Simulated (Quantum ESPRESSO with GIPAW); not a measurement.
# Chemical-shift anisotropy of ¹⁵N in C₆H₆BrN

C₆H₆BrN in the monoclinic space group P2₁/m. Shieldings were computed by the GIPAW method with PBEsol in Quantum ESPRESSO, after the atoms had been relaxed in the given cell. The plot shows what the N site would give in a powder that doesn't spin, from the shielding tensor alone; couplings to other nuclei are left out, and 14 ppm of broadening is added. No reference line is used, so all values count from the isotropic shift.

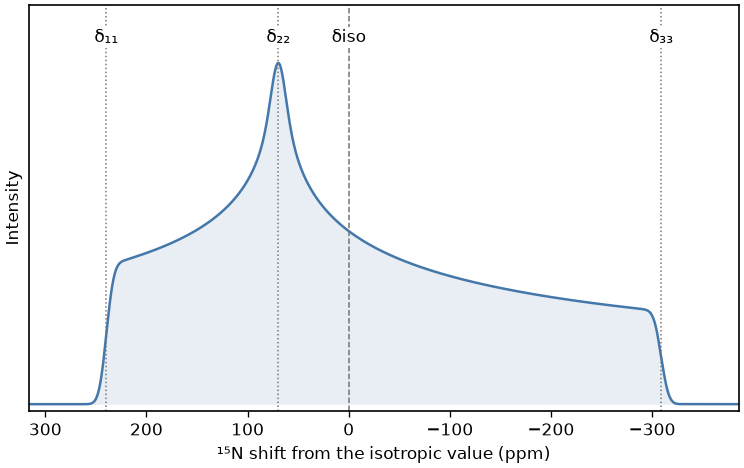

Each N atom has two C at 1.31 to 1.34 Å. The pattern begins at δ₁₁ = 239.6 ppm, peaks at δ₂₂ = 69.5 ppm and ends at δ₃₃ = −309.1 ppm: the shifts with the field along each of the tensor's own axes. The span is 548.7 ppm. Fast spinning at the magic angle would gather all this into one line at zero, the mean of the three.

Wall times in the study that this comes from, which may hold more runs than are used here (PBEsol, H6C6BrN, 28 atoms, k-mesh 3×3×3, cutoff 65 Ry), all on 4 MPI ranks of Arm Neoverse V1, shared host:

| program | run | wall time |
| --- | --- | --- |
| Quantum ESPRESSO's pw.x | SCF | 2.6 min |
| Quantum ESPRESSO's gipaw.x | NMR shieldings | 38 min |

Each time is that of one step. Some steps read the files of earlier runs, which need not all be listed here.

[This study's Quantum ESPRESSO runs used a patched development version (8.0dev).]
